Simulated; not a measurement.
# Single-point calculation of SiC16 (part 1 of 3)

- system: SiC16 (slab, 17 atoms in the cell)
- method: DFT PBE+D3(BJ), scalar-relativistic, plane waves, PAW, PAW set soft_1, spin-polarised

The structure derives from a Materials Project entry. Figures and captions count atoms from 1; the log counts them from 0 in places.

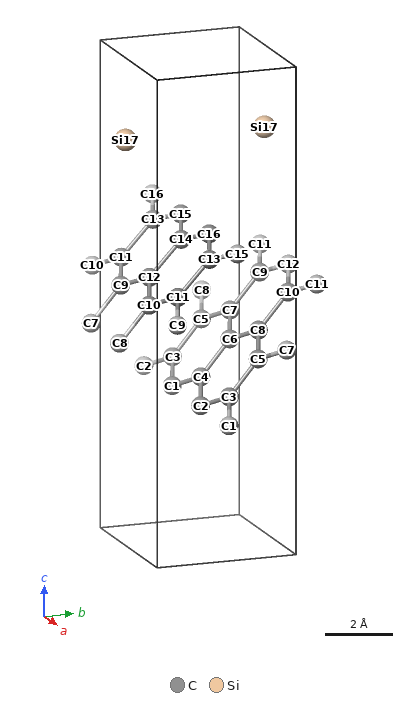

**Figure 1.** The structure as given in the input (ball-and-stick view of the cell of the calculation, with the vacuum cut short, seen slightly off an axis; neighbours outside the cell are drawn fainter; atoms are numbered from 1 in the order of the input). An atom can appear more than once, as a periodic image.

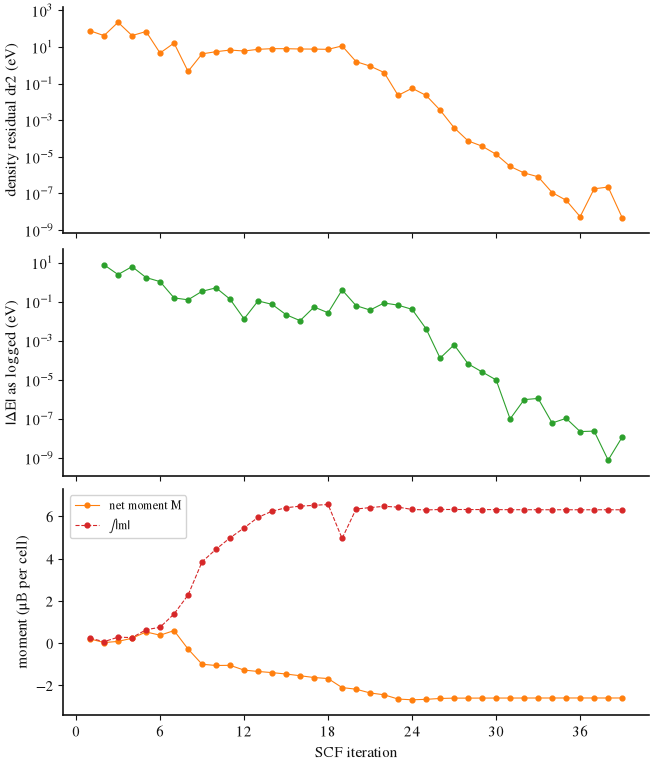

**Figure 2.** Convergence of the self-consistent field: density residual dr2, size of the energy change and magnetic moment against the SCF iteration. The residual lingers near 7 from about step 9 to 19 before it falls again. The net moment goes from 0.2 to −2.6 μB per cell.

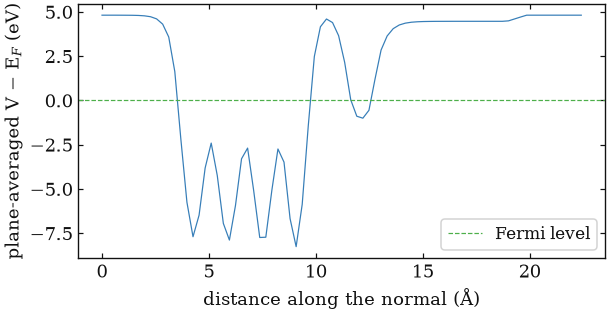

**Figure 3.** Plane average of the electrostatic potential energy of an electron across the cell, from the Fermi level. The vacuum level lies 4.46 eV above the Fermi level on the upper side and 4.81 eV on the lower.

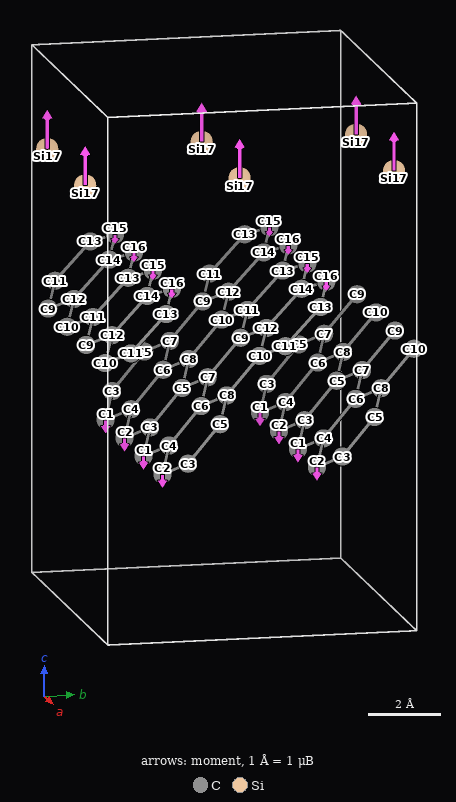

**Figure 4.** Magnetic moments of the sites as pink arrows (ball-and-stick view of the 2 × 2 repeat of the cell, with the vacuum cut short, seen slightly off an axis; atoms are numbered from 1 in the order of the input); small moments hardly show. The run is collinear, so the axis drawn is arbitrary. Site moments: Si17 (1.18 μB); C1, C2 (−0.43 μB); C15, C16 (−0.31 μB); C5, C6 (−0.06 μB). They are counted near the atoms and needn't add up to the moment of the cell.

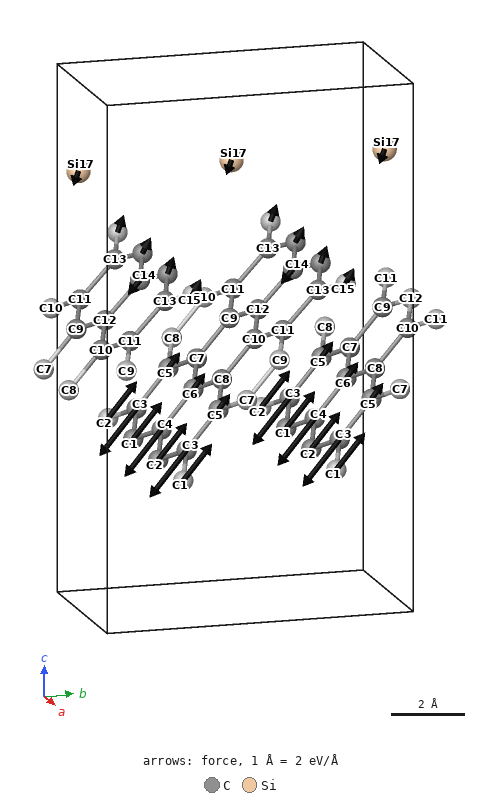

**Figure 5.** Forces on the atoms as black arrows (ball-and-stick view of the 1 × 2 repeat of the cell, with the vacuum cut short, seen slightly off an axis; neighbours outside the cell are drawn fainter; atoms are numbered from 1 in the order of the input); the smallest are left out. The largest act on C3, C4 (3.36 eV/Å); C1, C2 (2.61 eV/Å); C5, C6 (1.11 eV/Å); C14 (1.08 eV/Å), among others. The geometry is not a stationary point of this energy.

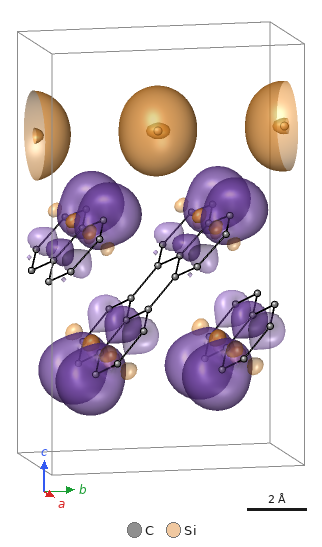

**Figure 6.** Isosurfaces of the spin density at +0.04 (orange) and −0.04 e/Å³ (purple), seen slightly off an axis. Sticks mark near contacts. The spin density sits on C: −0.3 μB (×2) and −0.4 μB (×2); Si: +1.2 μB in one cell of 17 atoms. The cell of the calculation (17 atoms) carries 2.6 μB net. The fields are those of the smooth PAW valence density.

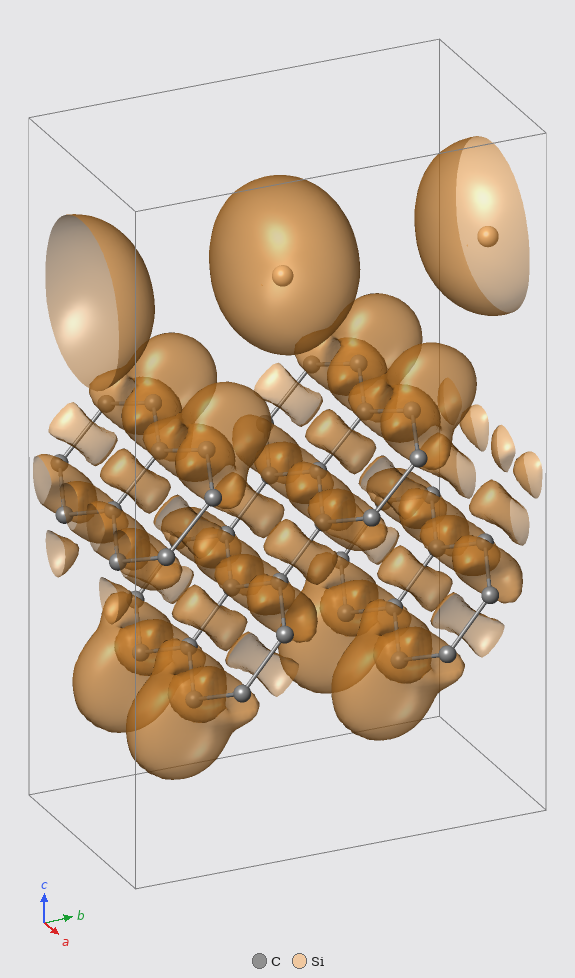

**Figure 7.** Isosurface of the electron localisation function at 0.7 (orange), seen at an oblique angle. Core shells and regions of very low density are left out. Sticks mark near contacts. Profiles from the grid: C–C (1.38 Å): the ELF peaks at about 0.95 between the atoms (localised, shared-pair bonding).

The input and output of the run follow.

**Input**
```yaml
crystal:
  lattice:
    - [4.9298676323, 0.0, 0.0]
    - [0.0, 4.4224271195, 0.0]
    - [0.0, 0.0, 22.693749791]
  atoms:
    - { symbol: C, position: [0.25, 0.4155274488, 0.1762599851] }
    - { symbol: C, position: [0.75, 0.4155274488, 0.1762599851] }
    - { symbol: C, position: [0.0, 0.519558491, 0.2001803947] }
    - { symbol: C, position: [0.5, 0.519558491, 0.2001803947] }
    - { symbol: C, position: [0.0, 0.7272227621, 0.2480852155] }
    - { symbol: C, position: [0.5, 0.7272227621, 0.2480852155] }
    - { symbol: C, position: [0.25, 0.8312538043, 0.2720056251] }
    - { symbol: C, position: [0.75, 0.8312538043, 0.2720056251] }
    - { symbol: C, position: [0.25, 0.0442051686, 0.3198734326] }
    - { symbol: C, position: [0.75, 0.0442051686, 0.3198734326] }
    - { symbol: C, position: [0.0, 0.1500808487, 0.3425973485] }
    - { symbol: C, position: [0.5, 0.1500808487, 0.3425973485] }
    - { symbol: C, position: [0.0, 0.3779776253, 0.3900566375] }
    - { symbol: C, position: [0.5, 0.3779776253, 0.3900566375] }
    - { symbol: C, position: [0.25, 0.4764186278, 0.4095290499] }
    - { symbol: C, position: [0.75, 0.4764186278, 0.4095290499] }
    - { symbol: Si, position: [0.5, 0.9764186278, 0.5329110395], spin: 2.0 }
basis:
  ecutwfc: 420
kpoints:
  mp_grid: { grid: [6, 6, 1] }
hamiltonian:
  xc: pbe
  pseudopotentials: { kind: paw, paw: { folder: soft_1 } }
  dispersion: d3bj
scf:
  occupations: { method: gaussian, width: 0.05 }
output:
  forces: true
  eigenvalues: true
  populations: true
  write_density: true
  write_potential: true
  elf: true
  volumetric_format: npy
magnetization:
  spin_polarized: true
efield:
  axis: 3
  dipole_correction: true
  ramp_width: 0.04
```

Launch command:
```bash
dft run input.yaml --threads 2 --pin off --max-ram 6144MiB --backend cpu --events-out ev --progress --plain --runs-dir out
```

**The program's output**
```
Engine: dft, x86_64-unknown-linux-gnu
Pseudopotentials: kind: paw
Pseudopotential: C, paw, valence charge 4, recommended cutoff 420 eV (normal), [file]
Pseudopotential: Si, paw, valence charge 4, recommended cutoff 420 eV (normal), [file]
Functional definition: PBE
  parameter kappa = 0.804
  parameter beta = 0.06672455060314922
  exchange = pbe_x(kappa = kappa, mu = beta*pi^2/3)
  correlation = pbe_c(beta = beta)
Crystal: 17 atoms, lattice volume = 494.769 Å³
Basis set: ecut = 420 eV, 9653 PW (Γ), exchange–correlation on 72×60×320 points (8 copies of the dense FFT grid, shifted against one another)
Bands: 52, of which v1, the nominal top of the filled ones, is band 34 counted from 1 (33 counted from 0)
Symmetry: 2 space group operations
k-points: 16 of 36 (time reversal used)
Non-local potential: C, projectors of the file, l = 0: 2, l = 1: 2, l = 2: 1
Non-local potential: Si, projectors of the file, l = 0: 2, l = 1: 2, l = 2: 1
PAW form: soft (Blöchl's): semilocal exchange-correlation on the pseudo side does not see the compensation charge
PAW one-centre angular grid: C, 110 points (default); XC on 64 Gauss nodes
PAW one-centre angular grid: Si, 110 points (default); XC on 64 Gauss nodes
Starting moments: Σ|m| = 2 μB on 1 of 17 sites
Initial wavefunctions: pseudopotential atomic-orbital guess
Functional: x = pbe(κ = 0.804, μ = 0.2195149727645171), c = pbe(β = 0.06672455060314922)
```

Timing: the PBE+D3(BJ) single point behind this (17 atoms in its input) took 2.7 min (wall time) on 2 threads of Intel Xeon Platinum 8259CL (Skylake/Cascade Lake), with a peak memory of 1.1 GiB. The host was shared with other jobs. The program was a development build.
